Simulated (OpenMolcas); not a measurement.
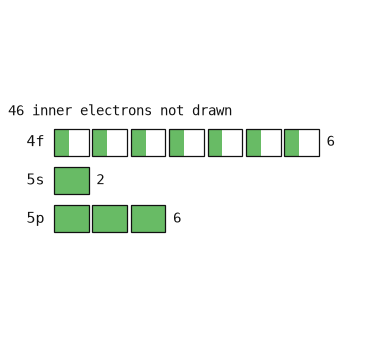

The outer shells of the leading configuration of the lowest level: a box for each of the 2l + 1 orbitals, shaded by the share of the shell that is filled, with the electron count at the right.

Sm²⁺: multiconfigurational calculation (part 1 of 2)

- system: Sm²⁺, among 12 point charges of −2 e at 2.71 Å, cuboctahedron (Oh), whose field is part of the energies.
- method: state-averaged CASSCF, active space 6 electrons in the shell 4f, basis ANO-RCC-VDZP, DKH2 scalar Hamiltonian, spin-orbit coupling by RASSI with atomic mean-field integrals (OpenMolcas)

### Input file
```
&GATEWAY
Coord
1

Sm 0.0 0.0 0.0
Basis=ANO-RCC-VDZP
Group=XYZ
NoMove
AngMom=0.0 0.0 0.0
AMFI
XField
6 Angstrom 0
1.916259 1.916259 0.000000 -2.000000
1.916259 -1.916259 0.000000 -2.000000
0.000000 1.916259 1.916259 -2.000000
0.000000 1.916259 -1.916259 -2.000000
1.916259 0.000000 1.916259 -2.000000
1.916259 0.000000 -1.916259 -2.000000
&SEWARD
&RASSCF
FileOrb=start.orb
Symmetry=1
Spin=7
nActEl=6 0 0
Inactive=15 12
Ras2=0 7
CIRoot=7 7 1
SDav=7
CIMx=300
Iter=120 100
PrWF=0.3
OrbListing=Nothing
MaxOrb=0
>>> COPY $Project.JobIph JOB001
&RASSCF
FileOrb=start.orb
Symmetry=1
Spin=5
nActEl=6 0 0
Inactive=15 12
Ras2=0 7
CIRoot=140 140 1
SDav=140
CIMx=300
Iter=120 100
PrWF=0.3
OrbListing=Nothing
MaxOrb=0
CIOnly
>>> COPY $Project.JobIph JOB002
&RASSCF
FileOrb=start.orb
Symmetry=1
Spin=3
nActEl=6 0 0
Inactive=15 12
Ras2=0 7
CIRoot=162 162 1
SDav=588
CIMx=300
Iter=120 100
PrWF=0.3
OrbListing=Nothing
MaxOrb=0
CIOnly
>>> COPY $Project.JobIph JOB003
&RASSCF
FileOrb=start.orb
Symmetry=1
Spin=1
nActEl=6 0 0
Inactive=15 12
Ras2=0 7
CIRoot=162 162 1
SDav=490
CIMx=300
Iter=120 100
PrWF=0.3
OrbListing=Nothing
MaxOrb=0
CIOnly
>>> COPY $Project.JobIph JOB004
&RASSI
NrOfJobIphs=3 7 86 77
1 2 3 4 5 6 7
1 2 3 4 5 6 7 8 9 10 11 12 13 14 15 16 17 18 19 20 21 22 23 24 25 26 27
28 29 30 31 32 33 34 35 36 37 38 39 40 41 42 43 44 45 46 47 48 49 50 51
52 53 54 55 56 57 58 59 60 61 62 63 64 65 66 67 68 69 70 71 72 73 74 75
76 77 78 79 80 81 82 83 84 85 86
1 2 3 4 5 6 7 8 9 10 11 12 13 14 15 16 17 18 19 20 21 22 23 24 25 26 27
28 29 30 31 32 33 34 35 36 37 38 39 40 41 42 43 44 45 46 47 48 49 50 51
52 53 54 55 56 57 58 59 60 61 62 63 64 65 66 67 68 69 70 71 72 73 74 75
76 77
IphNames
JOB001
JOB002
JOB003
EJob
SpinOrbit
DIPRint=1.0
SOCoupling=1000.0
Subsets=2
Property=9
'ANGMOM' 1 'ANGMOM' 2 'ANGMOM' 3 'MLTPL  1' 1 'MLTPL  1' 2 'MLTPL  1' 3
'AMFI' 1 'AMFI' 2 'AMFI' 3
SOProperty=3
'ANGMOM' 1 'ANGMOM' 2 'ANGMOM' 3
```

The file start.orb holds starting orbitals from an earlier step. A driver script formed the levels outside the program, from RASSI's spin-orbit matrix and the active-space energies, averaged over the components of each term or state.

Command:
```bash
OMP_NUM_THREADS=1 MOLCAS_MEM=2252 MOLCAS_PROJECT=a pymolcas a.inp > a.log  # once for each step of the input, in one work folder
```

### The program's output (extracts)
```
--- SEWARD ---
Basis set label: SM.ANO-RCC...7S6P4D2F1G.

      Electronic valence basis set:
      ------------------
      Associated Effective Charge  62.000000 au
      Associated Actual Charge     62.000000 au
      Nuclear Model: Point charge

      Shell  nPrim  nBasis  Cartesian Spherical Contaminant
         s      25       7        X
         p      22       6        X
         d      15       4                 X
         f      11       2                 X
         g       4       1                 X
                  Relativistic Douglas-Kroll-Hess integrals:
                    - DKH order of Hamiltonian: 2
                    - DKH order of Properties : 0
                  Atomic mean-field integrals
--- RASSCF ---
Wave function specifications:
      -----------------------------

      Number of closed shell electrons          54
      Number of electrons in active shells       6
      Max number of holes in RAS1 space          0
      Max nr of electrons in RAS3 space          0
      Number of inactive orbitals               27
      Number of active orbitals                  7
      Number of secondary orbitals              34
      Spin quantum number                      3.0
      State symmetry                             1
Orbital specifications:
      -----------------------

      Symmetry species                           1   2
                                                ag  au
      Frozen orbitals                            0   0
      Inactive orbitals                         15  12
      Active orbitals                            0   7
      RAS1 orbitals                              0   0
      RAS2 orbitals                              0   7
      RAS3 orbitals                              0   0
      Secondary orbitals                        21  13
      Deleted orbitals                           0   0
      Number of basis functions                 36  32
      Number of CSFs                             7
      Number of root(s) required                 7
      Iter CI   SX   CI       RASSCF       Energy    max ROT     max BLB   max BLB  Level Ln srch  Step   QN
          iter iter root      energy       change     param      element    value   shift minimum  type update
 Nr of preliminary CI iterations:   1
      Total energies have been shifted. Add               -10000.00 au
        1   1    9    0  -427.24579127    0.00E+00  -2.45E-02   14  27 1  5.47E-02*  0.68   0.00    SX    NO
        2   1    9    0  -427.25084848   -5.06E-03*  1.27E-02    8  24 2  3.57E-02*  0.59   0.00    SX    NO
        3   1    9    0  -427.25232367   -1.48E-03* -8.26E-03   10  23 1  1.95E-02*  0.65   0.00    SX    NO
        4   1    8    0  -427.25288280   -5.59E-04*  4.66E-03    9  25 2  1.23E-02*  0.61   0.00    SX    NO
        5   1    8    0  -427.25307254   -1.90E-04* -1.79E-03   10  23 1  7.17E-03*  0.63   0.63    QN   YES
        6   1    7    0  -427.25317901   -1.06E-04*  9.66E-04   10  20 2  7.64E-04*  0.63   1.05    QN   YES
        7   1    7    0  -427.25318181   -2.80E-06*  9.09E-04   12  22 2  4.63E-04*  0.62   1.94    LS   YES
        8   1    7    0  -427.25318268   -8.65E-07*  2.62E-04   12  25 1 -3.18E-04*  0.62   1.00    QN   YES
        9   1    6    0  -427.25318295   -2.68E-07*  1.03E-04   15  17 1 -5.63E-05   0.63   1.19    QN   YES
       10   1    6    0  -427.25318296   -1.41E-08*  4.77E-05   12  22 2 -2.36E-05   0.63   1.27    QN   YES
       11   1    6    0  -427.25318296   -2.47E-09   1.52E-05   12  22 2 -1.21E-05   0.63   1.37    QN   YES
      Convergence after 11 iterations
       12   1    6    0  -427.25318296   -3.78E-10   1.52E-05   15  16 1  2.01E-06   0.63   1.37    QN   YES
      Natural orbitals and occupation numbers for root  1
      sym 2:   1.000000  -0.000000   1.000000   1.000000   1.000000   1.000000   1.000000
      Natural orbitals and occupation numbers for root  2
      sym 2:   1.000000   1.000000   1.000000   1.000000   1.000000   0.000000   1.000000
      Natural orbitals and occupation numbers for root  3
      sym 2:   1.000000   1.000000   1.000000   1.000000  -0.000000   1.000000   1.000000
::    RASSCF root number  1 Total energy: -10427.25373310
::    RASSCF root number  2 Total energy: -10427.25367237
::    RASSCF root number  3 Total energy: -10427.25367237
::    RASSCF root number  4 Total energy: -10427.25367237
::    RASSCF root number  5 Total energy: -10427.25251018
::    RASSCF root number  6 Total energy: -10427.25251018
::    RASSCF root number  7 Total energy: -10427.25251018
--- RASSCF ---
Wave function specifications:
      -----------------------------

      Number of closed shell electrons          54
      Number of electrons in active shells       6
      Max number of holes in RAS1 space          0
      Max nr of electrons in RAS3 space          0
      Number of inactive orbitals               27
      Number of active orbitals                  7
      Number of secondary orbitals              34
      Spin quantum number                      2.0
      State symmetry                             1
Orbital specifications:
      -----------------------

      Symmetry species                           1   2
                                                ag  au
      Frozen orbitals                            0   0
      Inactive orbitals                         15  12
      Active orbitals                            0   7
      RAS1 orbitals                              0   0
      RAS2 orbitals                              0   7
      RAS3 orbitals                              0   0
      Secondary orbitals                        21  13
      Deleted orbitals                           0   0
      Number of basis functions                 36  32
      Number of CSFs                           140
      Number of root(s) required               140
      Iter CI   SX   CI       RASSCF       Energy    max ROT     max BLB   max BLB  Level Ln srch  Step   QN
          iter iter root      energy       change     param      element    value   shift minimum  type update
 Nr of preliminary CI iterations:   1
        1   1    0    0-10427.05303880    0.00E+00   0.00E+00   16  29 2 -1.79E-02*  0.00   0.00    SX    NO
      Natural orbitals and occupation numbers for root  1
      sym 2:   0.934239   0.832670   0.772718   0.933074   0.900326   0.848421   0.778552
      Natural orbitals and occupation numbers for root  2
      sym 2:   0.950876   0.832670   0.787054   0.864531   0.817939   0.798860   0.948070
      Natural orbitals and occupation numbers for root  3
      sym 2:   0.784248   0.899123   0.902850   0.933645   0.902785   0.793244   0.784105
::    RASSCF root number  1 Total energy: -10427.15477515
::    RASSCF root number  2 Total energy: -10427.15477515
::    RASSCF root number  3 Total energy: -10427.15445875
::    RASSCF root number  4 Total energy: -10427.15445875
::    RASSCF root number  5 Total energy: -10427.15445875
::    RASSCF root number  6 Total energy: -10427.14094105
::    RASSCF root number  7 Total energy: -10427.14081681
::    RASSCF root number  8 Total energy: -10427.14081681
::    RASSCF root number  9 Total energy: -10427.14081681
::    RASSCF root number 10 Total energy: -10427.14072673
::    RASSCF root number 11 Total energy: -10427.14072673
::    RASSCF root number 12 Total energy: -10427.14040589
::    RASSCF root number 13 Total energy: -10427.14040589
::    RASSCF root number 14 Total energy: -10427.14040589
::    RASSCF root number 15 Total energy: -10427.13961160
::    RASSCF root number 16 Total energy: -10427.13961160
::    RASSCF root number 17 Total energy: -10427.13961160
::    RASSCF root number 18 Total energy: -10427.13944865
::    RASSCF root number 19 Total energy: -10427.13944865
::    RASSCF root number 20 Total energy: -10427.13930592
::    RASSCF root number 21 Total energy: -10427.13930592
::    RASSCF root number 22 Total energy: -10427.13930592
::    RASSCF root number 23 Total energy: -10427.13532989
::    RASSCF root number 24 Total energy: -10427.13532989
::    RASSCF root number 25 Total energy: -10427.13532989
::    RASSCF root number 26 Total energy: -10427.13486428
::    RASSCF root number 27 Total energy: -10427.13473097
::    RASSCF root number 28 Total energy: -10427.13473097
::    RASSCF root number 29 Total energy: -10427.13473097
::    RASSCF root number 30 Total energy: -10427.13459382
--- RASSCF ---
Wave function specifications:
      -----------------------------

      Number of closed shell electrons          54
      Number of electrons in active shells       6
      Max number of holes in RAS1 space          0
      Max nr of electrons in RAS3 space          0
      Number of inactive orbitals               27
      Number of active orbitals                  7
      Number of secondary orbitals              34
      Spin quantum number                      1.0
      State symmetry                             1
Orbital specifications:
      -----------------------

      Symmetry species                           1   2
                                                ag  au
      Frozen orbitals                            0   0
      Inactive orbitals                         15  12
      Active orbitals                            0   7
      RAS1 orbitals                              0   0
      RAS2 orbitals                              0   7
      RAS3 orbitals                              0   0
      Secondary orbitals                        21  13
      Deleted orbitals                           0   0
      Number of basis functions                 36  32
      Number of CSFs                           588
      Number of root(s) required               162
      Iter CI   SX   CI       RASSCF       Energy    max ROT     max BLB   max BLB  Level Ln srch  Step   QN
          iter iter root      energy       change     param      element    value   shift minimum  type update
 Nr of preliminary CI iterations:   1
        1   1    0    0-10427.04675439    0.00E+00   0.00E+00   16  29 2 -1.93E-02*  0.00   0.00    SX    NO
      Natural orbitals and occupation numbers for root  1
      sym 2:   0.899633   0.922844   0.794714   0.899793   0.797302   0.799322   0.886392
      Natural orbitals and occupation numbers for root  2
      sym 2:   0.886390   0.922843   0.794719   0.899793   0.899635   0.799310   0.797309
      Natural orbitals and occupation numbers for root  3
      sym 2:   0.899870   0.922800   0.797275   0.886110   0.796726   0.797350   0.899869
::    RASSCF root number  1 Total energy: -10427.07121130
::    RASSCF root number  2 Total energy: -10427.07121130
::    RASSCF root number  3 Total energy: -10427.07121130
::    RASSCF root number  4 Total energy: -10427.06660375
::    RASSCF root number  5 Total energy: -10427.06660375
::    RASSCF root number  6 Total energy: -10427.06660375
::    RASSCF root number  7 Total energy: -10427.06658161
::    RASSCF root number  8 Total energy: -10427.06658161
::    RASSCF root number  9 Total energy: -10427.06658161
::    RASSCF root number 10 Total energy: -10427.06653411
::    RASSCF root number 11 Total energy: -10427.06653411
::    RASSCF root number 12 Total energy: -10427.06593593
::    RASSCF root number 13 Total energy: -10427.06593593
::    RASSCF root number 14 Total energy: -10427.06593593
::    RASSCF root number 15 Total energy: -10427.06571533
::    RASSCF root number 16 Total energy: -10427.06571533
::    RASSCF root number 17 Total energy: -10427.06571533
::    RASSCF root number 18 Total energy: -10427.06564990
::    RASSCF root number 19 Total energy: -10427.06564990
::    RASSCF root number 20 Total energy: -10427.06564990
::    RASSCF root number 21 Total energy: -10427.06562552
::    RASSCF root number 22 Total energy: -10427.06562552
::    RASSCF root number 23 Total energy: -10427.06552542
::    RASSCF root number 24 Total energy: -10427.06552542
::    RASSCF root number 25 Total energy: -10427.06552542
::    RASSCF root number 26 Total energy: -10427.06545233
::    RASSCF root number 27 Total energy: -10427.06271072
::    RASSCF root number 28 Total energy: -10427.06271072
::    RASSCF root number 29 Total energy: -10427.06271072
::    RASSCF root number 30 Total energy: -10427.06268826
--- RASSCF ---
Wave function specifications:
      -----------------------------

      Number of closed shell electrons          54
      Number of electrons in active shells       6
      Max number of holes in RAS1 space          0
      Max nr of electrons in RAS3 space          0
      Number of inactive orbitals               27
      Number of active orbitals                  7
      Number of secondary orbitals              34
      Spin quantum number                      0.0
      State symmetry                             1
Orbital specifications:
      -----------------------

      Symmetry species                           1   2
                                                ag  au
      Frozen orbitals                            0   0
      Inactive orbitals                         15  12
      Active orbitals                            0   7
      RAS1 orbitals                              0   0
      RAS2 orbitals                              0   7
      RAS3 orbitals                              0   0
      Secondary orbitals                        21  13
      Deleted orbitals                           0   0
      Number of basis functions                 36  32
      Number of CSFs                           490
      Number of root(s) required               162
      Iter CI   SX   CI       RASSCF       Energy    max ROT     max BLB   max BLB  Level Ln srch  Step   QN
          iter iter root      energy       change     param      element    value   shift minimum  type update
 Nr of preliminary CI iterations:   1
        1   1    0    0-10426.99961196    0.00E+00   0.00E+00   16  29 2 -2.35E-02*  0.00   0.00    SX    NO
      Natural orbitals and occupation numbers for root  1
      sym 2:   0.893065   0.924673   0.798711   0.893065   0.798711   0.798711   0.893065
      Natural orbitals and occupation numbers for root  2
      sym 2:   0.894522   1.151892   0.583511   1.183407   0.521955   0.539093   1.125620
      Natural orbitals and occupation numbers for root  3
      sym 2:   1.202638   1.151892   0.551401   0.956392   1.061317   0.553181   0.523180
::    RASSCF root number  1 Total energy: -10427.03348236
::    RASSCF root number  2 Total energy: -10427.03002287
::    RASSCF root number  3 Total energy: -10427.03002287
::    RASSCF root number  4 Total energy: -10427.03002207
::    RASSCF root number  5 Total energy: -10427.03002207
::    RASSCF root number  6 Total energy: -10427.03002207
::    RASSCF root number  7 Total energy: -10427.02986568
::    RASSCF root number  8 Total energy: -10427.02986568
::    RASSCF root number  9 Total energy: -10427.02986568
::    RASSCF root number 10 Total energy: -10427.02973132
::    RASSCF root number 11 Total energy: -10427.02973132
::    RASSCF root number 12 Total energy: -10427.02973132
::    RASSCF root number 13 Total energy: -10427.02953235
::    RASSCF root number 14 Total energy: -10427.02909892
::    RASSCF root number 15 Total energy: -10427.02905719
::    RASSCF root number 16 Total energy: -10427.02905719
::    RASSCF root number 17 Total energy: -10427.02905719
::    RASSCF root number 18 Total energy: -10427.02905234
::    RASSCF root number 19 Total energy: -10427.02905234
::    RASSCF root number 20 Total energy: -10427.02905234
::    RASSCF root number 21 Total energy: -10427.02856251
::    RASSCF root number 22 Total energy: -10427.02855664
::    RASSCF root number 23 Total energy: -10427.02855664
::    RASSCF root number 24 Total energy: -10427.02855664
::    RASSCF root number 25 Total energy: -10427.02855358
::    RASSCF root number 26 Total energy: -10427.02855358
::    RASSCF root number 27 Total energy: -10427.02477369
::    RASSCF root number 28 Total energy: -10427.02477369
::    RASSCF root number 29 Total energy: -10427.02471192
::    RASSCF root number 30 Total energy: -10427.02471192
```

(Continued in part 2.) Outcome of the run: converged.

Cost: the OpenMolcas run behind this took 65 s (wall time) on one thread (processor not recorded).
